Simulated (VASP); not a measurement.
# EuCd2Sb2 with r2SCAN + rVV10 + U: from relaxation to properties

How well does r2SCAN + rVV10 + U reproduce what experiment finds for EuCd2Sb2? The cell is relaxed first, and properties follow on it. The steps: full relaxation (r2SCAN + rVV10 + U), single point with fields (r2SCAN + rVV10 + U), band structure (r2SCAN + rVV10 + U), total and projected DOS (r2SCAN + rVV10 + U), band structure (r2SCAN + rVV10 + U + SOC), volume scan with r2SCAN + rVV10 + U, fit for r2SCAN + rVV10 + U and field gradients at the nuclei (r2SCAN + rVV10 + U). The start is a computed cell from the Materials Project.

Calculated with VASP 6.6.1; r2SCAN with rVV10, DFT+U (Eu f 6 eV), spin-polarised from a ferromagnetic start (one magnetic atom a cell); plane waves and PAW (Eu, Cd, Sb), in the first sound run; inputs show where later runs differ.

**What experiment says.**

For EuCd2Sb2, trigonal layered, CaAl2Si2 type (single crystal grown by chemical vapour transport with iodine, 300 K), “Magnetic and electronic structure of the layered rare-earth pnictide EuCd2Sb2” (2018, arxiv:1806.00559) gives, by single-crystal X-ray diffraction: lattice constant a 4.703 ± 0.0009 Å; lattice constant c 7.7267 ± 0.0018 Å.

Report form: the programs' logs are mostly left out.

### 1. Starting point

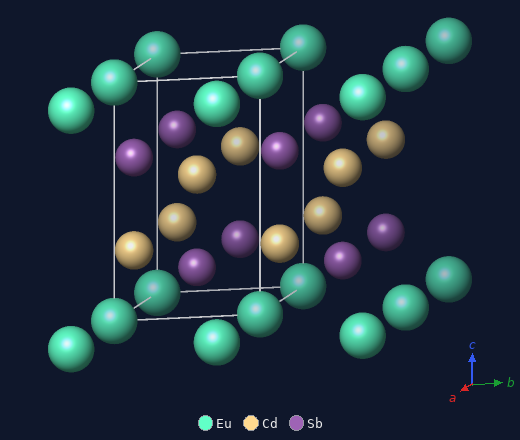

The starting structure, seen slightly off an axis (europium green, cadmium orange, antimony purple). 2×2×1 cells are drawn. Some periodic images of atoms are drawn too.

Coordinates:

```xyz
5
Lattice="4.7439 0.0000 0.0000 -2.3720 4.1084 0.0000 0.0000 0.0000 7.7045" Properties=species:S:1:pos:R:3 pbc="T T T"
Eu    0.0000    0.0000    0.0000
Cd    2.3720    1.3695    2.8145
Cd    0.0000    2.7389    4.8900
Sb    2.3720    1.3695    5.8124
Sb    0.0000    2.7389    1.8921
```

### 2. Full relaxation (r2SCAN + rVV10 + U)

The start need not lie at this functional's minimum. ISIF = 3 frees volume, shape and positions, and EDIFFG sets the threshold on forces and stress at which the search stops. r2SCAN adds the kinetic-energy density, costs more than a GGA and is run with LASPH. LUSE_VDW switches on a nonlocal correlation term for dispersion. A Hubbard U penalises fractional filling of the localised shell, which semilocal functionals favour.

File INCAR:

```
SYSTEM = EuCd2Sb2
PREC = Accurate
ENCUT = 450
EDIFF = 1E-06
NELM = 150
ISMEAR = 1
SIGMA = 0.2
LREAL = .FALSE.
ALGO = Normal
METAGGA = R2SCAN
LUSE_VDW = .TRUE.
IVDW_NL = 2
BPARAM = 11.95
CPARAM = 0.0093
LASPH = .TRUE.
NBANDS = 34
ISPIN = 2
MAGMOM = 7 0 0 0 0
LDAU = .TRUE.
LDAUTYPE = 2
LDAUL = 3 -1 -1
LDAUU = 6 0 0
LDAUJ = 0 0 0
LDAUPRINT = 1
LMAXMIX = 6
AMIX = 0.2
BMIX = 1E-04
AMIX_MAG = 0.8
BMIX_MAG = 1E-04
LORBIT = 11
LWAVE = .FALSE.
LCHARG = .FALSE.
KPAR = 4
IBRION = 2
NSW = 60
ISIF = 3
EDIFFG = -0.01
```

File POSCAR:

```
EuCd2Sb2
1.0
    4.7439215846      0.0000000000      0.0000000000
   -2.3719607923      4.1083566058      0.0000000000
    0.0000000000      0.0000000000      7.7045181700
Eu Cd Sb
1 2 2
Direct
    0.0000000000      0.0000000000      0.0000000000
    0.6666666700      0.3333333300      0.3653041900
    0.3333333300      0.6666666700      0.6346958100
    0.6666666700      0.3333333300      0.7544120900
    0.3333333300      0.6666666700      0.2455879100
```

File KPOINTS:

```
Automatic mesh
0
Gamma
6 6 3
0 0 0
```

The projector-augmented-wave data sets are Eu, Cd and Sb (PBE family, release 64).

Run with:

```console
mpirun -np 4 vasp_std
```

The job ended after 35 min (4 MPI ranks of Intel Xeon 6975P-C (Granite Rapids), shared host; peak memory 2.7 GiB).

The cell holds one magnetic atom, so no antiferromagnetic order fits into it. Experiment finds antiferromagnetic order in this phase (below 7.4 K, arxiv:1806.00559), so this ferromagnetic run describes another state. The gap is read on the k-mesh alone, so it is an upper bound where the band edges lie off the mesh. The gap is under twice the smearing width, so the edge states are partly filled and the run can't tell a small gap from a semimetal. The PAW data sets were made with PBE, which is usual practice but a small mismatch for other functionals. Methfessel-Paxton smearing is not meant for a cell with a gap. The run keeps the 12 symmetry operations of its start, so it cannot find a distortion of lower symmetry.

Step by step:

```csv
step,energy less that of the first step (eV),largest force (eV/Å),pressure (GPa),volume (Å³)
1,0.0000,0.0735,-0.51,150.16
2,-0.0028,0.0297,0.19,148.11
3,-0.0030,0.0305,0.05,148.53
4,-0.0030,0.0302,0.11,148.57
5,-0.0022,0.0509,-0.22,149.36
6,-0.0030,0.0321,-0.03,148.72
7,-0.0030,0.0298,-0.12,148.64
8,-0.0030,0.0296,-0.10,148.60
9,-0.0032,0.0294,0.05,148.54
10,-0.0034,0.0286,0.10,148.46
11,-0.0034,0.0266,0.19,148.29
12,-0.0034,0.0278,0.12,148.38
13,-0.0036,0.0252,0.09,148.52
14,-0.0038,0.0179,-0.04,148.97
15,-0.0038,0.0145,-0.09,148.94
16,-0.0039,0.0140,-0.12,148.88
17,-0.0035,0.0483,0.05,148.74
18,-0.0038,0.0179,0.02,148.86
19,-0.0038,0.0147,0.03,148.87
20,-0.0039,0.0137,0.02,148.87
21,-0.0039,0.0064,-0.03,148.95
```

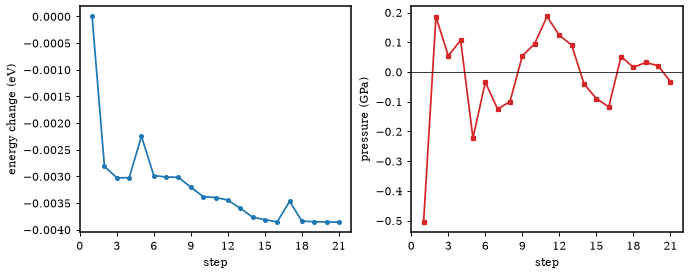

Energy and pressure along the relaxation.

```csv
"conventional cell, symmetrised",before,after,change
a (Å),4.744,4.719,-0.5 %
b (Å),4.744,4.719,-0.5 %
c (Å),7.705,7.723,+0.2 %
volume (Å³/atom),30.03,29.79,-0.8 %
```

The atoms that moved most (Å, as changes of fractional coordinates times the final cell):

```csv
atom,dx,dy,dz,length
Cd2,0.000,0.000,0.013,0.013
Cd3,0.000,0.000,-0.013,0.013
Sb5,0.000,0.000,0.010,0.010
Sb4,0.000,0.000,-0.010,0.010
```

Final coordinates:

```cif
data_structure
_symmetry_space_group_name_H-M 'P 1'
_symmetry_Int_Tables_number 1
_cell_length_a 4.7192
_cell_length_b 4.7192
_cell_length_c 7.7229
_cell_angle_alpha 90.000
_cell_angle_beta 90.000
_cell_angle_gamma 120.000
_cell_volume 148.95
loop_
_atom_site_label
_atom_site_type_symbol
_atom_site_fract_x
_atom_site_fract_y
_atom_site_fract_z
_atom_site_occupancy
Eu1 Eu 0.00000 0.00000 0.00000 1
Cd2 Cd 0.66667 0.33333 0.36705 1
Cd3 Cd 0.33333 0.66667 0.63295 1
Sb4 Sb 0.66667 0.33333 0.75316 1
Sb5 Sb 0.33333 0.66667 0.24684 1
```

This step gave:

```
electrons                                         : 51
bands                                             : 34
irreducible k-points                              : 17
symmetry operations                               : 12
free energy (TOTEN)                               : -132.1964 eV
energy at zero smearing                           : -132.1965 eV
Fermi energy                                      : 4.100 eV
pressure                                          : -0.03252 GPa
moment of the cell, from the last line of the log : 6.997 μB
metallic                                          : no
valence top at k                                  : 0, 0, 0
conduction bottom at k                            : 0, 0, 0.3333
least direct gap at k                             : 0, 0, 0
SCF cycles over all ionic steps                   : 180
gap on the k-mesh                                 : 0.2021 eV
least direct gap on the k-mesh                    : 0.2958 eV
```

Spin moment in the PAW sphere by atom:

```csv
atom,spin moment in the PAW sphere (μB)
Eu1,6.67
Cd2,-0.01
Cd3,-0.01
Sb4,-0.03
Sb5,-0.03
```

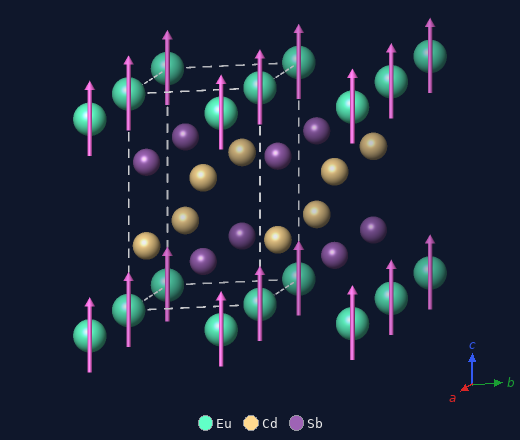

Spin moment in the PAW sphere as arrows, the longest 6.67 μB. Up and down stand for the sign. Arrows give size and sign along the axis of quantisation, drawn up and down the page. 2×2×1 cells are drawn. Some periodic images of atoms are drawn too.

It ends with a largest force of 0.006 eV/Å and a pressure of -0.03 GPa.

### 3. Single point with fields (r2SCAN + rVV10 + U)

The relaxed cell gets a fresh self-consistent run, on a basis set for its own volume, to fix the density and to check the remaining stress.

Changes to INCAR since step 2:

```diff
@@ -31,7 +31,5 @@
 LWAVE = .FALSE.
-LCHARG = .FALSE.
-KPAR = 4
-IBRION = 2
-NSW = 60
-ISIF = 3
-EDIFFG = -0.01
+LCHARG = .TRUE.
+ISIF = 2
+LELF = .TRUE.
+LVHAR = .TRUE.
```

File POSCAR:

```
EuCd2Sb2
1.0
    4.7192147267      0.0000000000      0.0000000000
   -2.3596073633      4.0869598392      0.0000000000
    0.0000000000      0.0000000000      7.7228826257
Eu Cd Sb
1 2 2
Direct
    0.0000000000      0.0000000000      0.0000000000
    0.6666666700      0.3333333300      0.3670511780
    0.3333333300      0.6666666700      0.6329488220
    0.6666666700      0.3333333300      0.7531574758
    0.3333333300      0.6666666700      0.2468425242
```

KPOINTS is that of step 2.

Run with:

```console
mpirun -np 4 vasp_std
```

The job ended after 1.8 min (4 MPI ranks; peak memory 1.2 GiB; 7.1 min of CPU time).

With spin, VASP writes an ELF for each channel.

Numbers from this step:

```
SCF cycles              : 18
bands                   : 36
free energy (TOTEN)     : -132.1949 eV
energy at zero smearing : -132.1950 eV
pressure                : -0.04463 GPa
gap on the k-mesh       : 0.2020 eV
```

Valence electrons inside each PAW sphere by angular momentum. Sphere charges, by row:

```csv
atom,s (e),p (e),d (e),f (e),tot (e)
Eu1,2.036,5.811,0.23,6.85,14.93
Cd2,0.461,0.311,9.525,0,10.3
Cd3,0.461,0.311,9.525,0,10.3
Sb4,1.099,1.4,0.015,0,2.514
Sb5,1.099,1.4,0.015,0,2.514
```

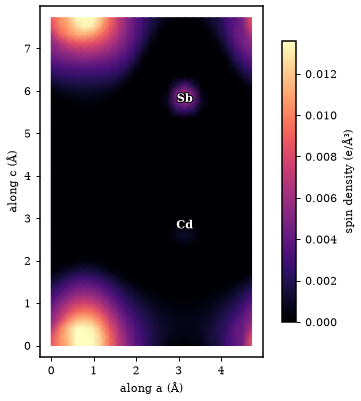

Spin density in the ac plane at fractional y = 0.333, with atoms of Cd and Sb within 0.2 Å of it.

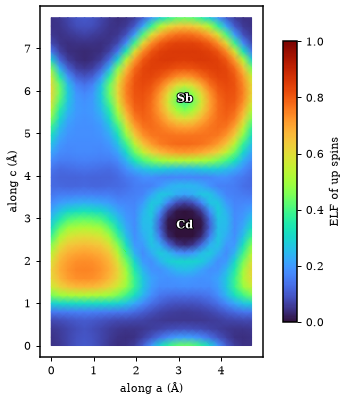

ELF of up spins in the ac plane at fractional y = 0.333, with atoms of Cd and Sb within 0.2 Å of it. It is the smooth field of the valence electrons, not physical close to the nuclei.

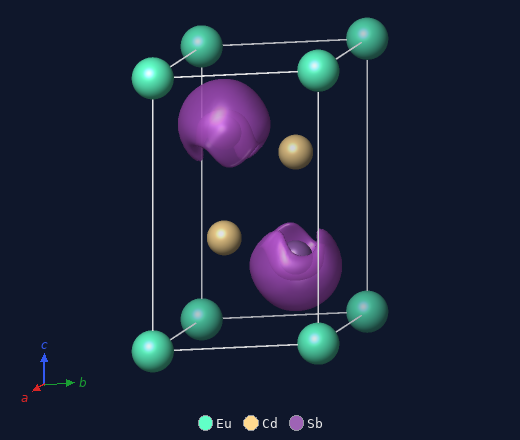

Surface of ELF of up spins = 0.78.

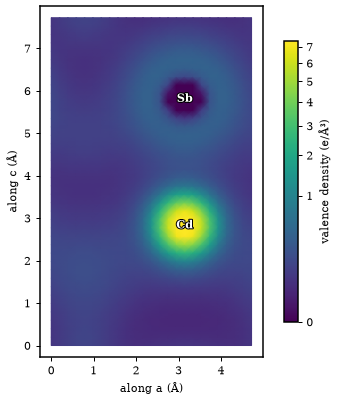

Valence density in the ac plane at fractional y = 0.333, with atoms of Cd and Sb within 0.2 Å of it. It is the smooth field of the valence electrons, not physical close to the nuclei. The colour scale is stretched toward low values.

In this run the pressure is -0.04 GPa, small enough to go on.

### 4. Band structure (r2SCAN + rVV10 + U)

This step: r2SCAN with rVV10, DFT+U (Eu f 6 eV), spin-polarised from a ferromagnetic start; plane waves and PAW (Eu, Cd, Sb) (VASP 6.6.1).

Levels along the symmetry lines show where the bands peak and cross; KPOINTS_OPT computes them in the converged potential.

Changes to INCAR since step 3:

```diff
@@ -15,5 +15,5 @@
 LASPH = .TRUE.
-NBANDS = 34
+NBANDS = 43
 ISPIN = 2
-MAGMOM = 7 0 0 0 0
+MAGMOM = 6.668 -0.009 -0.009 -0.026 -0.026
 LDAU = .TRUE.
@@ -31,5 +31,3 @@
 LWAVE = .FALSE.
-LCHARG = .TRUE.
-ISIF = 2
-LELF = .TRUE.
-LVHAR = .TRUE.
+LCHARG = .FALSE.
+KPAR = 4
```

POSCAR is that of step 3.

KPOINTS is that of step 3.

File KPOINTS_OPT:

```
Line mode
16
Line-mode
Reciprocal
  0.00000000   0.00000000   0.00000000 GAMMA
  0.50000000   0.00000000   0.00000000 M

  0.50000000   0.00000000   0.00000000 M
  0.33333333   0.33333333   0.00000000 K

  0.33333333   0.33333333   0.00000000 K
  0.00000000   0.00000000   0.00000000 GAMMA

  0.00000000   0.00000000   0.00000000 GAMMA
  0.00000000   0.00000000   0.50000000 A

  0.00000000   0.00000000   0.50000000 A
  0.50000000   0.00000000   0.50000000 L

  0.50000000   0.00000000   0.50000000 L
  0.33333333   0.33333333   0.50000000 H

  0.33333333   0.33333333   0.50000000 H
  0.00000000   0.00000000   0.50000000 A

  0.50000000   0.00000000   0.50000000 L
  0.50000000   0.00000000   0.00000000 M

  0.33333333   0.33333333   0.00000000 K
  0.33333333   0.33333333   0.50000000 H
```

Run with:

```console
mpirun -np 4 vasp_std
```

Wall time 13 min (4 MPI ranks); peak memory 2.7 GiB.

Spin-orbit coupling is off here; with elements this heavy it splits and shifts levels by tenths of an eV or more.

Numbers from this step:

```yaml
bands: 43
pressure: -0.05094 GPa
least_gap_on_mesh_and_path: 0.1997 eV
least_direct_gap_on_mesh_and_path: 0.2719 eV
conduction_bottom_at_k: 0, 0, 0.2333
least_direct_gap_at_k: 0, 0, 0.06667
```

Spin up. Electronic bands along the path, in eV, zero at the valence-band top; v1 is the highest filled band, c1 the lowest empty one:

```csv
point,v4,v3,v2,v1,c1,c2,c3,c4
Γ,-1.65,-0.08,0.00,0.00,0.30,0.89,1.69,1.97
M,-1.76,-1.72,-1.68,-1.60,0.35,2.25,2.35,3.81
K,-1.77,-1.74,-1.74,-1.71,1.98,2.33,2.33,3.30
Γ,-1.65,-0.08,0.00,0.00,0.30,0.89,1.69,1.97
A,-1.25,-1.25,-0.68,-0.68,0.21,1.55,2.00,2.00
L,-1.77,-1.75,-1.09,-1.00,0.77,1.35,1.43,2.04
H,-1.75,-1.74,-1.61,-1.61,1.54,1.54,2.87,3.59
A,-1.25,-1.25,-0.68,-0.68,0.21,1.55,2.00,2.00
jump to L,-1.77,-1.75,-1.09,-1.00,0.77,1.35,1.43,2.04
M,-1.76,-1.72,-1.68,-1.60,0.35,2.25,2.35,3.81
jump to K,-1.77,-1.74,-1.74,-1.71,1.98,2.33,2.33,3.30
H,-1.75,-1.74,-1.61,-1.61,1.54,1.54,2.87,3.59
```

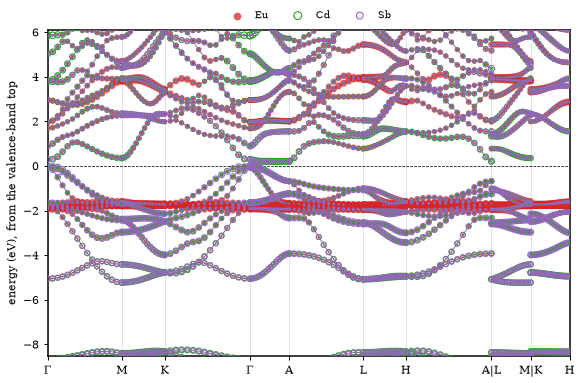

Electronic bands along the path; dots are coloured as in the legend, and their area grows with the weight.

Spin down. The electronic bands at the labelled points (eV, zero at the valence-band top; v1 is the highest filled band, c1 the lowest empty one):

```csv
point,v4,v3,v2,v1,c1,c2,c3,c4
Γ,-1.55,-0.36,-0.17,-0.17,0.32,1.02,2.15,2.48
M,-2.84,-2.29,-2.27,-1.57,0.59,2.48,2.61,4.42
K,-3.90,-2.36,-2.36,-2.01,2.31,2.68,2.68,3.87
Γ,-1.55,-0.36,-0.17,-0.17,0.32,1.02,2.15,2.48
A,-1.09,-1.09,-0.91,-0.91,0.25,1.56,2.53,2.53
L,-2.52,-2.50,-1.25,-1.17,1.15,1.37,1.74,2.16
H,-3.39,-2.82,-1.83,-1.83,1.81,1.81,3.56,3.94
A,-1.09,-1.09,-0.91,-0.91,0.25,1.56,2.53,2.53
jump to L,-2.52,-2.50,-1.25,-1.17,1.15,1.37,1.74,2.16
M,-2.84,-2.29,-2.27,-1.57,0.59,2.48,2.61,4.42
jump to K,-3.90,-2.36,-2.36,-2.01,2.31,2.68,2.68,3.87
H,-3.39,-2.82,-1.83,-1.83,1.81,1.81,3.56,3.94
```

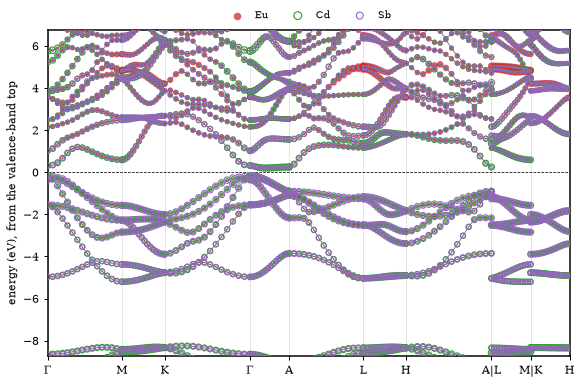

Electronic bands along the path; dots are coloured as in the legend, and their area grows with the weight.

The path finds the gap of the mesh within 0.02 eV, so the mesh comes close to both band edges.

### 5. Total and projected DOS (r2SCAN + rVV10 + U)

A density of states needs more k-points than a total energy; ISMEAR = -5 takes tetrahedra, and LORBIT projects the states on the PAW spheres. The mesh is finer than in the run before.

Changes to INCAR since step 4:

```diff
@@ -5,3 +5,3 @@
 NELM = 150
-ISMEAR = 1
+ISMEAR = -5
 SIGMA = 0.2
@@ -33 +33,2 @@
 KPAR = 4
+NEDOS = 2001
```

POSCAR is that of step 4.

File KPOINTS:

```
Automatic mesh
0
Gamma
8 8 5
0 0 0
```

Run with:

```console
mpirun -np 4 vasp_std
```

The job ended after 5 min (4 MPI ranks; peak memory 3.2 GiB; 20 min of CPU time).

Numbers from this step:

```yaml
irreducible_k_points: 40
free_energy_toten: -132.2090 eV
fermi_energy: 4.008 eV
pressure: -0.05716 GPa
moment_of_the_cell_from_the_last_line_of_the_log: 7 μB
conduction_bottom_at_k: 0, 0, 0.2
least_direct_gap_at_k: 0, 0, 0
gap_on_the_k_mesh: 0.2016 eV
least_direct_gap_on_the_k_mesh: 0.2972 eV
```

The density of states has structure finer than the step of the table below, so its rows give means over 1 eV, whole bins alone (the curve runs from -8.61 to 3.68 eV). Peaks (eV: height): total up -8.3: 5.97, -1.9: 10.0, -1.7: 39.9; total down -8.3: 7.45, -4.4: 2.62, -2.5: 2.61, -1.5: 2.61; Eu f up -1.9: 6.59, -1.7: 37.7; Cd d up -8.3: 2.89; Cd d down -8.3: 3.62.

States under -8.6 eV and over 3.7 eV are left out, among them most of the Cd d (centred near -9.4 eV) states; flat bands give spikes narrower than the energy grid, so sums over such rows miss the true count of states. The density of states by energy, zero at the valence-band top; means over each step; values in states/eV/cell:

```csv
energy (eV),total up,total down,Eu f up,Cd d up,Cd d down,Sb s up,Sb s down
-8,0.850,0.912,3.6e-4,0.419,0.449,0.222,0.241
-7,0,0,0,0,0,0,0
-6,0,0,0,0,0,0,0
-5,1.15,1.05,0.00290,0.0266,0.0243,0.0351,0.0320
-4,0.692,0.791,0.00614,0.0191,0.0221,0.0358,0.0460
-3,1.40,1.12,0.0497,0.0243,0.0195,0.0119,0.0104
-2,5.79,1.92,3.94,0.0543,0.0558,0.00937,0.0110
-1,1.41,1.09,0.424,0.0387,0.0447,0.00489,0.00236
0,0.0754,0.0380,0.00689,0.00298,0.00167,9.1e-4,5.8e-4
1,0.982,0.595,0.00496,0.0200,0.0141,0.0267,0.0179
2,2.05,1.75,0.0113,0.0325,0.0312,0.0775,0.0709
3,2.08,1.86,0.0105,0.0351,0.0381,0.0463,0.0483
```

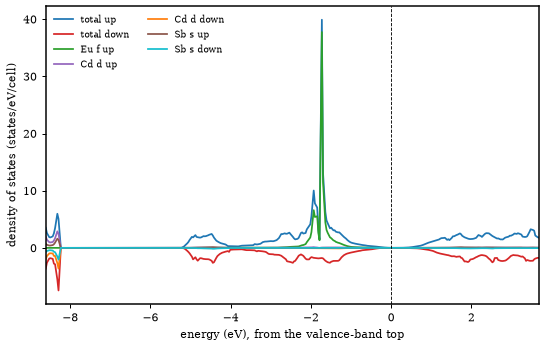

Density of states against energy. Down spins are drawn negative.

The gap on this mesh is 0.20 eV.

(Part 1 of 2 ends here.)

[Lines on the potential files, build, host, timing and source positions are cut from VASP's logs without a mark.]

[Logs are printed without paths, hosts, clocks, repeated set-up lines and the standing remarks that a program may print on its own settings, such as how far it seeks lower states.]

[Hosts, paths, dates, database ids (printed as entryN), source tags and the programs' standing remarks are cut or masked in the printed files.]

[A measured line is paired with the nearest computed mode of its activity, which favours agreement.]

[In band tables of VASP the shares of atoms and orbitals are scaled to a sum of 1 inside the atoms' spheres.]
